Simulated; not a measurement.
# CHGeP (triplet): one geometry, many settings at a displaced geometry (v1)

Aim: run CHGeP (triplet) at one geometry under a spread of methods and options, and see what each costs and gives.

The runs use an electronic-structure code, Gaussian basis; the settings change from run to run.

24 further runs of the same task are left out: 1 for a known fault of the program, 8 that didn't finish, 15 set aside as unsound or not needed.

### 1 The geometry

The geometry is a PBE0/def2-TZVP stationary point (not a proven minimum) with its atoms shifted at random (size 0.040 Å). No spin-orbit coupling is included. The filled d shell of Ge may be among the frozen orbitals whatever the setting's name suggests; the logs give the count.

4 atoms, charge 0, spin multiplicity 3.

Atoms are counted from 1 here; the program's logs count them from 0.

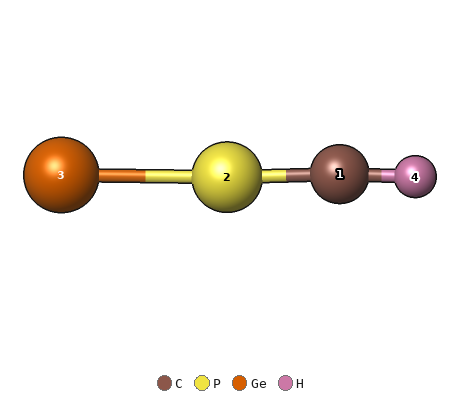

The geometry (carbon brown, phosphorus yellow, germanium orange, hydrogen pink); atoms are numbered from 1 in the order of the file.

Coordinates:

```xyz
4

C     0.0023   -0.0018    1.0915
P     0.0015   -0.0180   -0.4683
Ge    0.0495    0.0413   -2.7612
H    -0.0533   -0.0215    2.1380
```

### 2 BCCD/cc-pVDZ

Contents of in.yaml:

```yaml
crystal:
  periodic: [false, false, false]
  atoms:
    - {symbol: C, position_ang: [0.002337, -0.001845, 1.091494]}
    - {symbol: P, position_ang: [0.001504, -0.017987, -0.468315]}
    - {symbol: Ge, position_ang: [0.049468, 0.041323, -2.761193]}
    - {symbol: H, position_ang: [-0.053309, -0.021491, 2.138015]}
basis:
  gaussian: {orbitals: cc-pVDZ, fitting: {mean_field: def2-universal-jkfit}}
magnetization: {spin_polarized: true, initial_magnetization: 2}
hamiltonian: {xc: {name: B3LYP}}
correlation: {method: bccd, electrons: outside_noble_gas}
scf: {omitted_lower_state_checks: [cluster_reference]}
```

The run is started by

```console
$ dft run in.yaml --threads 1 --pin off --events-out ev --progress --plain --max-ram 2393MiB
```

Log:

```text
Functional definition: B3LYP
  name "B3LYP"
  cite "Stephens, Devlin, Chabalowski & Frisch, J. Phys. Chem. 98, 11623 (1994) doi:10.1021/j100096a001"
  cite "Becke, Phys. Rev. A 38, 3098 (1988) doi:10.1103/PhysRevA.38.3098"
  cite "Lee, Yang & Parr, Phys. Rev. B 37, 785 (1988) doi:10.1103/PhysRevB.37.785"
  cite "Vosko, Wilk & Nusair, Can. J. Phys. 58, 1200 (1980) doi:10.1139/p80-159"
  parameter a0 = 0.2
  parameter ax = 0.72
  parameter ac = 0.81
  exchange = (1 - a0 - ax)*slater_x + ax*b88_x + a0*exact_x
  correlation = (1 - ac)*vwn_rpa_c + ac*lyp_c
these checks for a lower state are left out or cut short: cluster_reference
487 factors; integrals over basis functions are off by at most 2.1e-1 eV
mean field evaluation 1: about -66845.2657 eV, gradient 4.4e1 eV
mean field evaluation 2: about -66845.2657 eV, gradient 4.4e1 eV
mean field evaluation 4: about -66855.0930 eV, gradient 2.0e1 eV
mean field evaluation 8: about -66857.6400 eV, gradient 4.3e-1 eV
mean field evaluation 16: about -66857.6445 eV, gradient 4.1e-4 eV
mean field evaluation 32: about -66827.1223 eV, gradient 2.3e1 eV
mean field -66857.64453949 eV, -2456.9731190872 hartree, gradient 7.3e-7 eV, S^2 2.047824; 0 other end points of the search recorded, 0 dependent functions left out
20 core orbitals not correlated: weight in the atoms' cores, before any rotation towards them, 0.999 or more for the frozen orbitals, at most 0.000 for the correlated occupied ones
reference -66787.13947012 eV, -2454.3821055777 hartree; 8, 6 occupied and 36, 38 virtual orbitals, 487 factors
second order -8.84947258 eV of doubles, -0.40964131 eV of singles
cycle   1  -8.93962171 eV  change    3.1e-1 eV  update   1.2e-1
cycle   2  -9.32351529 eV  change   -3.8e-1 eV  update   4.6e-2
cycle   3  -9.42661154 eV  change   -1.0e-1 eV  update   1.9e-2
cycle   4  -9.44209350 eV  change   -1.5e-2 eV  update   1.1e-2
cycle   5  -9.44768536 eV  change   -5.6e-3 eV  update   7.4e-3
cycle   6  -9.44634459 eV  change    1.3e-3 eV  update   4.5e-3
cycle   7  -9.44420859 eV  change    2.1e-3 eV  update   2.7e-3
cycle   8  -9.44376382 eV  change    4.4e-4 eV  update   1.2e-3
cycle   9  -9.44349218 eV  change    2.7e-4 eV  update   5.7e-4
cycle  10  -9.44320504 eV  change    2.9e-4 eV  update   2.6e-4
cycle  11  -9.44324956 eV  change   -4.5e-5 eV  update   1.2e-4
cycle  12  -9.44326435 eV  change   -1.5e-5 eV  update   5.2e-5
cycle  13  -9.44327716 eV  change   -1.3e-5 eV  update   2.1e-5
cycle  14  -9.44328301 eV  change   -5.8e-6 eV  update   1.0e-5
WARN: the results are in doubt because among natural orbitals full CI differs from the method by -0.092 eV
Total energy: -66796.58275312 eV, -2454.7291398274 hartree
In doubt: among natural orbitals full CI differs from the method by -0.092 eV
Checks for a lower state left out: cluster_reference
```

Wall time 5.5 s (1 thread of Arm Neoverse V2, shared host).

From the report: ⟨S²⟩ of the determinant 2.048 (pure triplet: 2.00); correlation -9.4433 eV; largest double amplitude 0.06. The program marks this result as in doubt; its last lines say why.

### 3 BCCD on UHF/cc-pVDZ

Changes to in.yaml since step 2:

```diff
@@ -8,6 +8,5 @@
 basis:
-  gaussian: {orbitals: cc-pVDZ, fitting: {mean_field: def2-universal-jkfit}}
+  gaussian: {orbitals: cc-pVDZ}
 magnetization: {spin_polarized: true, initial_magnetization: 2}
-hamiltonian: {xc: {name: B3LYP}}
 correlation: {method: bccd, electrons: outside_noble_gas}
-scf: {omitted_lower_state_checks: [cluster_reference]}
+output: {forces: true}
```

Launched as before.

Log:

```text
Functional definition: HF
  name "HF"
  cite "Fock, Z. Phys. 61, 126 (1930) doi:10.1007/BF01340294"
  parent pbe
  exchange = exact_x
  correlation = 0
698 factors; integrals over basis functions are off by at most 1.2e-3 eV
mean field evaluation 1: about -66784.1852 eV, gradient 1.9e1 eV
mean field evaluation 2: about -66784.1911 eV, gradient 1.9e1 eV
mean field evaluation 4: about -66787.5445 eV, gradient 3.7e0 eV
mean field evaluation 8: about -66788.1996 eV, gradient 6.9e-1 eV
mean field evaluation 16: about -66784.9579 eV, gradient 1.4e1 eV
mean field evaluation 32: about -66787.2037 eV, gradient 9.7e-1 eV
mean field evaluation 64: about -66784.6273 eV, gradient 3.0e-1 eV
mean field evaluation 96: about -66784.6321 eV, gradient 5.3e-2 eV
mean field evaluation 128: about -66785.2401 eV, gradient 2.3e-1 eV
mean field -66788.23670613 eV, -2454.4224282576 hartree, gradient 2.4e-6 eV, S^2 2.555671; 4 other end points of the search recorded, 0 dependent functions left out
20 core orbitals not correlated: weight in the atoms' cores, before any rotation towards them, 0.999 or more for the frozen orbitals, at most 0.000 for the correlated occupied ones
reference -66788.23670613 eV, -2454.4224282576 hartree; 8, 6 occupied and 36, 38 virtual orbitals, 698 factors
second order -7.16325865 eV of doubles, -0.00000000 eV of singles
cycle   1  -7.90361138 eV  change   -7.4e-1 eV  update   1.2e-1
cycle   2  -8.40617494 eV  change   -5.0e-1 eV  update   6.5e-2
cycle   3  -8.61182449 eV  change   -2.1e-1 eV  update   5.1e-2
cycle   4  -8.61480717 eV  change   -3.0e-3 eV  update   3.3e-2
cycle   5  -8.59200099 eV  change    2.3e-2 eV  update   1.9e-2
cycle   6  -8.58730781 eV  change    4.7e-3 eV  update   1.1e-2
cycle   7  -8.57463307 eV  change    1.3e-2 eV  update   5.8e-3
cycle   8  -8.58117775 eV  change   -6.5e-3 eV  update   2.8e-3
cycle   9  -8.58034589 eV  change    8.3e-4 eV  update   1.4e-3
cycle  10  -8.57999395 eV  change    3.5e-4 eV  update   5.3e-4
cycle  11  -8.58007202 eV  change   -7.8e-5 eV  update   2.2e-4
cycle  12  -8.58013090 eV  change   -5.9e-5 eV  update   9.7e-5
cycle  13  -8.58019780 eV  change   -6.7e-5 eV  update   3.8e-5
cycle  14  -8.58017193 eV  change    2.6e-5 eV  update   1.6e-5
cycle  15  -8.58016688 eV  change    5.0e-6 eV  update   7.0e-6
cycle  16  -8.58016133 eV  change    5.6e-6 eV  update   3.9e-6
cycle  17  -8.58016056 eV  change    7.7e-7 eV  update   2.2e-6
cycle  18  -8.58016049 eV  change    6.9e-8 eV  update   1.2e-6
WARN: the results are in doubt because among natural orbitals full CI differs from the method by -0.083 eV
the calculation of the forces begins
Total energy: -66796.81686663 eV, -2454.7377433399 hartree
Atom 0 at     0.002337    -0.001845     1.091494 Å, force     0.023024     0.011246    -1.083270 eV/Å
Atom 1 at     0.001504    -0.017987    -0.468315 Å, force    -0.001679    -0.011177     0.226652 eV/Å
Atom 2 at     0.049468     0.041323    -2.761193 Å, force     0.019831     0.016335    -0.671534 eV/Å
Atom 3 at    -0.053309    -0.021491     2.138015 Å, force    -0.041176    -0.016405     1.528153 eV/Å
Dipole moment:    -0.013735    -0.007011     0.219710 e Å
In doubt: among natural orbitals full CI differs from the method by -0.083 eV
```

It took 17 s on 1 thread of Arm Neoverse V2, shared host; peak memory 0.27 GiB.

From the report: ⟨S²⟩ of the determinant 2.556 (pure triplet: 2.00); correlation -8.5802 eV; largest double amplitude 0.06. The determinant is far from a pure spin state, so its energy mixes those of several spin states (harmless only where they are near-degenerate, as at dissociation). The program marks this result as in doubt; its last lines say why.

### 4 CCSD(T) on ROHF/cc-pVDZ

Changes to in.yaml since step 3:

```diff
@@ -9,4 +9,4 @@
   gaussian: {orbitals: cc-pVDZ}
-magnetization: {spin_polarized: true, initial_magnetization: 2}
-correlation: {method: bccd, electrons: outside_noble_gas}
+magnetization: {spin_polarized: false, initial_magnetization: 2}
+correlation: {method: ccsd_t, electrons: valence}
 output: {forces: true}
```

Launched as before.

Log:

```text
Functional definition: HF
  name "HF"
  cite "Fock, Z. Phys. 61, 126 (1930) doi:10.1007/BF01340294"
  parent pbe
  exchange = exact_x
  correlation = 0
698 factors; integrals over basis functions are off by at most 1.2e-3 eV
mean field evaluation 1: about -66784.6014 eV, gradient 2.2e1 eV
mean field evaluation 2: about -66784.6073 eV, gradient 2.2e1 eV
mean field evaluation 4: about -66787.2099 eV, gradient 3.2e0 eV
mean field evaluation 8: about -66787.4894 eV, gradient 1.4e-1 eV
mean field evaluation 16: about -66787.2031 eV, gradient 3.2e0 eV
mean field evaluation 32: about -66787.3988 eV, gradient 1.6e0 eV
mean field evaluation 64: about -66784.3984 eV, gradient 1.4e-2 eV
mean field evaluation 96: about -66784.3043 eV, gradient 1.4e0 eV
mean field evaluation 128: about -66784.3990 eV, gradient 1.7e-2 eV
mean field -66787.49003024 eV, -2454.3949884245 hartree, gradient 2.3e-6 eV, S^2 2.000000; 8 other end points of the search recorded, 0 dependent functions left out
mean field evaluation 160: about -66788.2351 eV, gradient 1.9e-1 eV
mean field evaluation 192: about -66788.2367 eV, gradient 3.1e-6 eV
determinant -66787.49003024 eV, -2454.3949884245 hartree, with singles and doubles -66797.28326874 eV, -2454.7548833013 hartree
determinant -66784.39989959 eV, -2454.2814282178 hartree, with singles and doubles -66793.76409839 eV, -2454.6255561763 hartree
determinant -66784.39838989 eV, -2454.2813727374 hartree, with singles and doubles -66793.76508690 eV, -2454.6255925034 hartree
unrestricted determinant -66788.23670613 eV, -2454.4224282576 hartree, S^2 2.5557
15 core orbitals not correlated: weight in the atoms' cores, before any rotation towards them, 1.000 or more for the frozen orbitals, at most 0.000 for the correlated occupied ones
reference -66787.49003024 eV, -2454.3949884245 hartree; 13, 11 occupied and 36, 38 virtual orbitals, 698 factors
second order -9.07201027 eV of doubles, -0.08886155 eV of singles
cycle   1  -9.79054726 eV  change    2.7e-3 eV  update   3.7e-3
cycle   2  -9.79178086 eV  change   -1.2e-3 eV  update   2.7e-3
cycle   3  -9.78942949 eV  change    2.4e-3 eV  update   1.3e-3
cycle   4  -9.79071927 eV  change   -1.3e-3 eV  update   6.7e-4
cycle   5  -9.79215952 eV  change   -1.4e-3 eV  update   2.5e-4
cycle   6  -9.79247211 eV  change   -3.1e-4 eV  update   8.4e-5
cycle   7  -9.79245574 eV  change    1.6e-5 eV  update   2.6e-5
cycle   8  -9.79245126 eV  change    4.5e-6 eV  update   7.6e-6
cycle   9  -9.79245225 eV  change   -9.9e-7 eV  update   3.5e-6
cycle  10  -9.79245483 eV  change   -2.6e-6 eV  update   1.6e-6
cycle  11  -9.79245578 eV  change   -9.5e-7 eV  update   8.6e-7
perturbative correction -0.54861454 eV, -0.0201612124 hartree
the calculation of the forces begins
mean field evaluation 224: about -66787.4900 eV, gradient 2.3e-6 eV
Total energy: -66797.83110056 eV, -2454.7750157493 hartree
Atom 0 at     0.002337    -0.001845     1.091494 Å, force     0.034606     0.023235    -0.600469 eV/Å
Atom 1 at     0.001504    -0.017987    -0.468315 Å, force    -0.004460    -0.018593    -0.397925 eV/Å
Atom 2 at     0.049468     0.041323    -2.761193 Å, force     0.018816     0.015298    -0.598858 eV/Å
Atom 3 at    -0.053309    -0.021491     2.138015 Å, force    -0.048961    -0.019941     1.597252 eV/Å
Dipole moment:    -0.013624    -0.006867     0.225807 e Å
```

Run time: 37 s. Hardware: 1 thread of Arm Neoverse V2, shared host; peak memory 0.3 GiB.

From the report: correlation -10.3411 eV; T1 0.028; largest double amplitude 0.05.

### 5 CISDT/STO-3G

Changes to in.yaml since step 4:

```diff
@@ -8,5 +8,4 @@
 basis:
-  gaussian: {orbitals: cc-pVDZ}
+  gaussian: {orbitals: STO-3G}
 magnetization: {spin_polarized: false, initial_magnetization: 2}
-correlation: {method: ccsd_t, electrons: valence}
-output: {forces: true}
+correlation: {active_space: {ras: {orbitals: [11, 2, 5], electrons: 24, max_holes: 3, max_particles: 3}, fixed_orbitals: true}}
```

Launched as before.

Log:

```text
Functional definition: HF
  name "HF"
  cite "Fock, Z. Phys. 61, 126 (1930) doi:10.1007/BF01340294"
  parent pbe
  exchange = exact_x
  correlation = 0
345 factors; integrals over basis functions are off by at most 2.5e-5 eV
mean field evaluation 1: about -66025.4101 eV, gradient 9.2e0 eV
mean field evaluation 2: about -66025.4249 eV, gradient 9.2e0 eV
mean field evaluation 4: about -66026.1627 eV, gradient 3.3e0 eV
mean field evaluation 8: about -66026.2803 eV, gradient 9.4e-5 eV
mean field evaluation 16: about -66026.2782 eV, gradient 3.5e-1 eV
mean field -66026.27980837 eV, -2426.4210287378 hartree, gradient 5.8e-6 eV, S^2 2.000000; 1 other end points of the search recorded, 0 dependent functions left out
reference -66026.27980837 eV, -2426.4210287378 hartree; 28, 26 occupied and 5, 7 virtual orbitals, 345 factors
state -66031.14731620 eV, -2426.5999063511 hartree
Total energy: -66031.14731620 eV, -2426.5999063511 hartree
```

Wall time 3.5 s (1 thread of Arm Neoverse V2, shared host).

From the report: 507,644 determinants.

### 6 BCCD on UHF/STO-3G

Contents of in.yaml:

```yaml
crystal:
  periodic: [false, false, false]
  atoms:
    - {symbol: C, position_ang: [0.002337, -0.001845, 1.091494]}
    - {symbol: P, position_ang: [0.001504, -0.017987, -0.468315]}
    - {symbol: Ge, position_ang: [0.049468, 0.041323, -2.761193]}
    - {symbol: H, position_ang: [-0.053309, -0.021491, 2.138015]}
basis:
  gaussian: {orbitals: STO-3G}
magnetization: {spin_polarized: true, initial_magnetization: 2}
hamiltonian: {pseudopotentials: {relativity: scalar}}
correlation: {method: bccd, electrons: outside_noble_gas, diis_vectors: 12}
accuracy: high
output: {forces: true}
```

Same command.

Log:

```text
Functional definition: HF
  name "HF"
  cite "Fock, Z. Phys. 61, 126 (1930) doi:10.1007/BF01340294"
  parent pbe
  exchange = exact_x
  correlation = 0
485 factors; integrals over basis functions are off by at most 9.3e-9 eV
mean field evaluation 1: about -66500.0224 eV, gradient 8.1e0 eV
mean field evaluation 2: about -66500.0496 eV, gradient 8.0e0 eV
mean field evaluation 4: about -66501.3688 eV, gradient 3.8e0 eV
mean field evaluation 8: about -66502.5252 eV, gradient 2.6e-1 eV
mean field evaluation 16: about -66502.5184 eV, gradient 1.8e-8 eV
mean field evaluation 32: about -66502.5184 eV, gradient 2.5e-8 eV
mean field evaluation 64: about -66499.0330 eV, gradient 7.6e-1 eV
mean field evaluation 96: about -66499.0951 eV, gradient 2.0e-1 eV
mean field evaluation 128: about -66499.1053 eV, gradient 1.9e-2 eV
mean field -66502.51843415 eV, -2443.9224754289 hartree, gradient 1.8e-8 eV, S^2 2.889300; 5 other end points of the search recorded, 0 dependent functions left out
determinant -66502.51843415 eV, -2443.9224754289 hartree, with singles and doubles -66506.34336102 eV, -2444.0630388987 hartree
determinant -66501.41768153 eV, -2443.8820235163 hartree, with singles and doubles -66506.23559278 eV, -2444.0590784891 hartree
determinant -66499.11044982 eV, -2443.7972343147 hartree, with singles and doubles -66503.25996892 eV, -2443.9497263290 hartree
determinant -66502.51843415 eV, -2443.9224754289 hartree, with singles and doubles -66506.38463323 eV, -2444.0645556246 hartree
determinant -66501.41768153 eV, -2443.8820235163 hartree, with singles and doubles -66506.27725799 eV, -2444.0606096571 hartree
20 core orbitals not correlated, not the lowest: weight in the atoms' cores, before any rotation towards them, 0.859 or more for the frozen orbitals, at most 0.129 for the correlated occupied ones
reference -66502.51843415 eV, -2443.9224754289 hartree; 8, 6 occupied and 5, 7 virtual orbitals, 485 factors
second order -2.15270615 eV of doubles, -0.00000000 eV of singles
cycle   1  -3.93851039 eV  change   -7.2e-2 eV  update   8.2e-2
cycle   2  -3.90105733 eV  change    3.7e-2 eV  update   2.6e-2
cycle   3  -3.85655457 eV  change    4.5e-2 eV  update   1.7e-2
cycle   4  -3.83292511 eV  change    2.4e-2 eV  update   1.0e-2
cycle   5  -3.82520067 eV  change    7.7e-3 eV  update   6.1e-3
cycle   6  -3.82567391 eV  change   -4.7e-4 eV  update   3.3e-3
cycle   7  -3.82975331 eV  change   -4.1e-3 eV  update   1.7e-3
cycle   8  -3.83133344 eV  change   -1.6e-3 eV  update   7.2e-4
cycle   9  -3.83142036 eV  change   -8.7e-5 eV  update   3.3e-4
cycle  10  -3.83122766 eV  change    1.9e-4 eV  update   1.7e-4
cycle  11  -3.83101642 eV  change    2.1e-4 eV  update   9.5e-5
cycle  12  -3.83082417 eV  change    1.9e-4 eV  update   4.6e-5
cycle  13  -3.83077765 eV  change    4.7e-5 eV  update   1.9e-5
cycle  14  -3.83076353 eV  change    1.4e-5 eV  update   9.3e-6
cycle  15  -3.83075962 eV  change    3.9e-6 eV  update   4.8e-6
cycle  16  -3.83075848 eV  change    1.1e-6 eV  update   2.1e-6
cycle  17  -3.83075743 eV  change    1.1e-6 eV  update   7.3e-7
cycle  18  -3.83075741 eV  change    2.0e-8 eV  update   2.6e-7
cycle  19  -3.83075751 eV  change   -1.0e-7 eV  update   1.1e-7
cycle  20  -3.83075736 eV  change    1.5e-7 eV  update   6.7e-8
cycle  21  -3.83075565 eV  change    1.7e-6 eV  update   2.2e-7
cycle  22  -3.83075504 eV  change    6.1e-7 eV  update   1.1e-7
cycle  23  -3.83075478 eV  change    2.6e-7 eV  update   5.0e-8
cycle  24  -3.83075472 eV  change    5.6e-8 eV  update   1.8e-8
cycle  25  -3.83075471 eV  change    1.3e-8 eV  update   1.0e-8
cycle  26  -3.83075471 eV  change   -2.6e-9 eV  update   5.9e-9
cycle  27  -3.83075472 eV  change   -6.1e-9 eV  update   2.5e-9
cycle  28  -3.83075472 eV  change   -5.2e-9 eV  update   1.3e-9
cycle  29  -3.83075473 eV  change   -1.1e-9 eV  update  5.7e-10
WARN: the results are in doubt because among natural orbitals full CI differs from the method by -0.108 eV
the calculation of the forces begins
Total energy: -66506.34918887 eV, -2444.0632530685 hartree
Relativity: scalar
Atom 0 at     0.002337    -0.001845     1.091494 Å, force     0.056365     0.013589    -3.308100 eV/Å
Atom 1 at     0.001504    -0.017987    -0.468315 Å, force     0.002843    -0.000340     1.279236 eV/Å
Atom 2 at     0.049468     0.041323    -2.761193 Å, force     0.013092     0.011696    -0.161256 eV/Å
Atom 3 at    -0.053309    -0.021491     2.138015 Å, force    -0.072300    -0.024945     2.190120 eV/Å
Dipole moment:    -0.016160    -0.014896     0.512127 e Å
In doubt: among natural orbitals full CI differs from the method by -0.108 eV
```

Wall time 4.4 s (1 thread of Arm Neoverse V2, shared host).

From the report: ⟨S²⟩ of the determinant 2.889 (pure triplet: 2.00); correlation -3.8308 eV; largest double amplitude 0.12. The determinant is far from a pure spin state, so its energy mixes those of several spin states (harmless only where they are near-degenerate, as at dissociation). Mind the lines of doubt at the end of the log.

### 7 CASSCF(2,5)/STO-3G

Contents of in.yaml:

```yaml
crystal:
  periodic: [false, false, false]
  atoms:
    - {symbol: C, position_ang: [0.002337, -0.001845, 1.091494]}
    - {symbol: P, position_ang: [0.001504, -0.017987, -0.468315]}
    - {symbol: Ge, position_ang: [0.049468, 0.041323, -2.761193]}
    - {symbol: H, position_ang: [-0.053309, -0.021491, 2.138015]}
basis:
  gaussian: {orbitals: STO-3G}
magnetization: {spin_polarized: false, initial_magnetization: 2}
correlation: {active_space: {window: {electrons: 2, orbitals: 5}}}
output: {forces: true}
```

Launched as before.

Log:

```text
Functional definition: HF
  name "HF"
  cite "Fock, Z. Phys. 61, 126 (1930) doi:10.1007/BF01340294"
  parent pbe
  exchange = exact_x
  correlation = 0
345 factors; integrals over basis functions are off by at most 2.5e-5 eV
mean field evaluation 1: about -66025.4101 eV, gradient 9.2e0 eV
mean field evaluation 2: about -66025.4249 eV, gradient 9.2e0 eV
mean field evaluation 4: about -66026.1627 eV, gradient 3.3e0 eV
mean field evaluation 8: about -66026.2803 eV, gradient 9.4e-5 eV
mean field evaluation 16: about -66026.2782 eV, gradient 3.5e-1 eV
mean field -66026.27980837 eV, -2426.4210287378 hartree, gradient 5.8e-6 eV, S^2 2.000000; 1 other end points of the search recorded, 0 dependent functions left out
reference -66026.27980837 eV, -2426.4210287378 hartree; 28, 26 occupied and 5, 7 virtual orbitals, 345 factors
state -66026.31786191 eV, -2426.4224271794 hartree
the calculation of the forces begins
Total energy: -66026.31786191 eV, -2426.4224271794 hartree
Atom 0 at     0.002337    -0.001845     1.091494 Å, force    -0.038025    -0.078109    -7.966623 eV/Å
Atom 1 at     0.001504    -0.017987    -0.468315 Å, force     0.003867     0.042896     7.427221 eV/Å
Atom 2 at     0.049468     0.041323    -2.761193 Å, force     0.028297     0.029570    -0.707532 eV/Å
Atom 3 at    -0.053309    -0.021491     2.138015 Å, force     0.005861     0.005643     1.246933 eV/Å
Dipole moment:    -0.017254    -0.015636     0.527513 e Å
```

It took 0.96 s on 1 thread of Arm Neoverse V2, shared host.

From the report: 25 determinants; active occupations 1.00, 1.00, 0.00, 0.00, 0.00.

(Continued in part 2 of 2.)
